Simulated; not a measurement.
# CdS (Greenockite): given cell or relaxed cell?

Wanted: the change of the gap of CdS (Greenockite) on relaxing cell and ions.

Main program and level: unnamed code; PBE, HSE06 and G0W0, plane waves, PAW.

**What was measured.**

- Gap 2.44 eV: direct optical gap from Tauc plot of (alpha h nu)^2; UV-Vis diffuse reflectance, Tauc plot; powder (hydrothermally grown snowflake-like CdS powder, without cocatalyst) (“Electric double layer-mediated polarization field for optimizing photogenerated carrier dynamics and thermodynamics”, 2023, pmc:10275871).

- Gap 2.5809 ± 0.0002 eV: A gap, Gamma7c-Gamma9v, natural isotopic composition; exciton reflectance; bulk crystal (natural CdS) (quoted in “Isotope dependence of band-gap energy”, 2008, arxiv:0807.2152).

- Gap 2.5963 ± 0.0002 eV: B gap, Gamma7c-Gamma7v, natural isotopic composition; exciton reflectance; bulk crystal (natural CdS) (quoted in “Isotope dependence of band-gap energy”, 2008, arxiv:0807.2152).

Most raw output is cut from this account.

**1. Set-up**

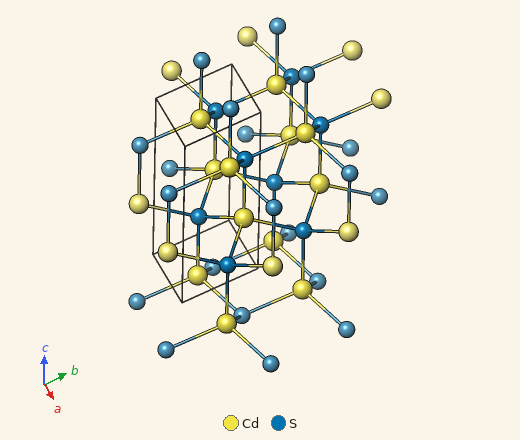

The starting structure, seen slightly off an axis (cadmium yellow, sulfur blue). 2×2×1 cells are drawn. Some periodic images of atoms are drawn too.

The cell and positions come from the Crystallography Open Database and are kept as given unless a step says otherwise. The default PAW set here is soft_2. Its files were made with PBE.

**2. PBE bands at the given cell**

Levels along a band path, at the cheap level, show where the edges lie and whether the meshes to come will hold them.

This step: DFT, PBE, plane waves, PAW.

Contents of input.yaml:

```yaml
crystal:
  lattice:
    - [4.137, 0.0, 0.0]
    - [-2.0685, 3.5827470955, 0.0]
    - [0.0, 0.0, 6.7144]
  atoms:
    - { symbol: Cd, position: [0.6666666667, 0.3333333333, 0.0] }
    - { symbol: Cd, position: [0.3333333333, 0.6666666667, 0.5] }
    - { symbol: S, position: [0.6666666667, 0.3333333333, 0.375] }
    - { symbol: S, position: [0.3333333333, 0.6666666667, 0.875] }
kpoints:
  mp_grid: { grid: [6, 6, 4] }
  band_path:
    path:
      - [[0.0, 0.0, 0.0], [0.5, 0.0, 0.0], [0.33333333, 0.33333333, 0.0], [0.0, 0.0, 0.0], [0.0, 0.0, 0.5], [0.5, 0.0, 0.5], [0.33333333, 0.33333333, 0.5], [0.0, 0.0, 0.5]]
      - [[0.5, 0.0, 0.5], [0.5, 0.0, 0.0]]
      - [[0.33333333, 0.33333333, 0.5], [0.33333333, 0.33333333, 0.0]]
    npoints: 10
hamiltonian:
  xc: pbe
scf:
  occupations: { method: fermi_dirac, width: 0.02 }
  n_extra_bands: 5
output:
  eigenvalues: true
  write_density: true
  write_potential: true
  elf: true
  volumetric_format: npy
```

Started as:

```sh
$ dft run input.yaml --threads 3 --pin off --max-ram 92160MiB --backend cuda --events-out ev --progress --plain --runs-dir out --devices 1 --max-vram 13GiB
```

It took 9.8 s on 1 × NVIDIA H100 80GB HBM3 (shared by 6 runs) with 3 threads of AMD EPYC 7R13 (Zen 3), shared host; peak memory 0.92 GiB; 10 s of CPU time.

This step gave:

* filled bands: 26
* gap: 1.218 eV
* valence top at: Γ
* conduction bottom at: Γ
* least direct gap: 1.218 eV

The gap is direct, at Γ.

**3. The relaxed cell**

Cell and ions were relaxed with PBE; that run is not shown. It left this cell:

It takes space group P6_3mc (No. 186, hexagonal). The conventional cell has a = 4.197 Å, b = 4.197 Å, c = 6.828 Å, α = 90.00°, β = 90.00°, γ = 120.00°. Cd has 4 S at 2.57 Å nearest. Nearest to S lie 4 Cd at 2.57 Å. Farther neighbours and most contacts between anions are not listed.

**4. PBE at the relaxed cell**

The cell differs from the one that the last finished run ended in (a 4.137 → 4.197 Å, b 4.137 → 4.197 Å, c 6.714 → 6.828 Å).

input.yaml, the sections that differ from step 2:

```yaml
crystal:
  lattice:
    - [4.1970655581, 0.0, 0.0]
    - [-2.098532779, 3.6347653946, 0.0]
    - [0.0, 0.0, 6.8277092991]
  atoms:
    - { symbol: Cd, position: [0.6666666667, 0.3333333333, -0.0008116136] }
    - { symbol: Cd, position: [0.3333333333, 0.6666666667, 0.4991883864] }
    - { symbol: S, position: [0.6666666667, 0.3333333333, 0.3758116136] }
    - { symbol: S, position: [0.3333333333, 0.6666666667, 0.8758116136] }
output:
  eigenvalues: true
# kpoints, hamiltonian, scf: as in step 2
```

Wall time 15 s (1 × NVIDIA H100 80GB HBM3 (shared by 6 runs) with 3 threads); peak memory 0.91 GiB.

This step gave:

```yaml
gap: 1.112 eV
valence_top_at: Γ
conduction_bottom_at: Γ
least_direct_gap: 1.112 eV
```

The gap is direct, at Γ.

**5. HSE06 at the relaxed cell**

HSE06 mixes in a quarter of exact exchange at short range. Exchange couples all pairs of k points, which makes a full band path dear, so levels are read on the mesh and at chosen points.

This step: DFT, HSE06, plane waves, PAW.

input.yaml, the sections that differ from step 4:

```yaml
kpoints:
  mp_grid: { grid: [6, 6, 2] }
  band_path:
    path:
      - [0.0, 0.0, 0.0]
      - [0.5, 0.0, 0.0]
      - [0.33333333, 0.33333333, 0.0]
      - [0.0, 0.0, 0.5]
      - [0.5, 0.0, 0.5]
      - [0.33333333, 0.33333333, 0.5]
    npoints: 1
hamiltonian:
  xc: hse06
scf:
  occupations: { method: fixed }
  n_extra_bands: 5
# crystal, output: as in step 4
```

The job ended after 34 s (1 × NVIDIA H100 80GB HBM3 (shared by 6 runs) with 3 threads; peak memory 1.3 GiB; 29 s of CPU time).

Numbers from this step:

```yaml
gap: 2.123 eV
valence_top_at: Γ
conduction_bottom_at: Γ
least_direct_gap: 2.123 eV
```

The gap stands +1.01 eV against PBE.

**6. G0W0 at the relaxed cell**

G0W0 replaces the xc potential by the self-energy, built once from these orbitals. Only a window of levels is corrected, while the sums run over the empty bands that the input names.

This step: G0W0 on PBE, plane waves, PAW.

Contents of input.yaml:

```yaml
crystal:
  lattice:
    - [4.1970655581, 0.0, 0.0]
    - [-2.098532779, 3.6347653946, 0.0]
    - [0.0, 0.0, 6.8277092991]
  atoms:
    - { symbol: Cd, position: [0.6666666667, 0.3333333333, -0.0008116136] }
    - { symbol: Cd, position: [0.3333333333, 0.6666666667, 0.4991883864] }
    - { symbol: S, position: [0.6666666667, 0.3333333333, 0.3758116136] }
    - { symbol: S, position: [0.3333333333, 0.6666666667, 0.8758116136] }
kpoints:
  mp_grid: { grid: [6, 6, 2] }
hamiltonian:
  xc: pbe
scf:
  occupations: { method: fixed }
gw:
  n_empty_bands: 310
  ecut_chi: 120
  qp_bands: [v2, c2]
  qp_kpoints: band_edges
  screening: { model: contour_deformation }
```

The job ended after 23 s (1 × NVIDIA H100 80GB HBM3 (shared by 6 runs) with 3 threads; peak memory 1.4 GiB).

Numbers from this step:

```
bands summed                                 : 336
RPA ε∞ on this mesh (eigenvalues)            : 7.383, 7.383, 7.574
plane waves in the screening matrix          : 313
G0W0 gap on the mesh                         : 1.838 eV
k of the valence top                         : 0, 0, 0
k of the conduction bottom                   : 0, 0, 0
starting gap on the mesh                     : 1.112 eV
least direct G0W0 gap on the computed points : 1.838 eV
```

The gap on the mesh goes from 1.11 eV to 1.84 eV, a correction of +0.73 eV. Between the two edge states, bare exchange in place of the xc potential would open the gap by 6.39 eV, and correlation takes back 5.67 eV.

**7. G0W0 at the given cell**

Contents of input.yaml:

```yaml
crystal:
  lattice:
    - [4.137, 0.0, 0.0]
    - [-2.0685, 3.5827470955, 0.0]
    - [0.0, 0.0, 6.7144]
  atoms:
    - { symbol: Cd, position: [0.6666666667, 0.3333333333, 0.0] }
    - { symbol: Cd, position: [0.3333333333, 0.6666666667, 0.5] }
    - { symbol: S, position: [0.6666666667, 0.3333333333, 0.375] }
    - { symbol: S, position: [0.3333333333, 0.6666666667, 0.875] }
kpoints:
  mp_grid: { grid: [6, 6, 2] }
hamiltonian:
  xc: pbe
scf:
  occupations: { method: fixed }
gw:
  n_empty_bands: 297
  ecut_chi: 120
  qp_bands: [v2, c2]
  qp_kpoints: band_edges
  screening: { model: contour_deformation }
```

Run time: 23 s. Hardware: 1 × NVIDIA H100 80GB HBM3 (shared by 6 runs) with 3 threads; peak memory 1.4 GiB; 20 s of CPU time.

Numbers from this step:

```
bands summed                                 : 323
RPA ε∞ on this mesh (eigenvalues)            : 6.981, 6.981, 7.139
plane waves in the screening matrix          : 311
G0W0 gap on the mesh                         : 1.981 eV
k of the valence top                         : 0, 0, 0
k of the conduction bottom                   : 0, 0, 0
starting gap on the mesh                     : 1.219 eV
least direct G0W0 gap on the computed points : 1.981 eV
```

The gap on the mesh goes from 1.22 eV to 1.98 eV, a correction of +0.76 eV. Between the two edge states, bare exchange in place of the xc potential would open the gap by 6.50 eV, and correlation takes back 5.74 eV.

**8. Together**

G0W0 rows are gaps on the mesh, lowered by the amount that the mesh misses the start's edges, a rough step that assumes the same correction there.

```
   level  given cell (eV)  relaxed cell (eV)  change (eV)
     PBE             1.22               1.11        −0.11
   HSE06                -               2.12            -
G0W0@PBE             1.98               1.84        −0.14
```

**9. What came out**

```json
{"volume change": "+4.7 %", "PBE, given cell": "1.22 eV", "PBE, relaxed cell": "1.11 eV", "HSE06, relaxed cell": "2.12 eV", "G0W0@PBE, relaxed cell": "1.84 eV", "G0W0@PBE, given cell": "1.98 eV", "known limits": "not at the basis limit; no spin-orbit coupling; coarse k mesh"}
```

**Reading.** Relaxation changes the volume by +4.7 % and the gap by −0.11 eV (PBE) and −0.14 eV (G0W0@PBE). Bands and cutoff are finite, so the gap is not at the basis limit. The miss can reach some tenths of an eV and take either sign; the mesh is an error of its own. The 6×6×2 mesh is coarse for this cell (its supercell is 13 Å along the shortest edge). The RPA ε∞ on it, from the PBE start, is 6.98 and 7.14; such meshes misread the long-range screening, most where the gap is narrow. The many-body steps are scalar-relativistic: spin-orbit coupling is not in them.

[Paths, hosts, dates, memory and timing lines, banners, echoed tables and standing remarks are left out of the program output.]

[Logs are printed without paths, hosts, clocks, repeated set-up lines and the standing remarks that a program may print on its own settings, such as how far it seeks lower states.]

[Runs of the session that timed out or met a known fault of the program may be left out.]

[Cells called generated may have been cut or substituted from an entry of the Crystallography Open Database or the Materials Project.]

[Hosts, paths, dates, database ids (printed as entryN), source tags and the programs' standing remarks are cut or masked in the printed files.]
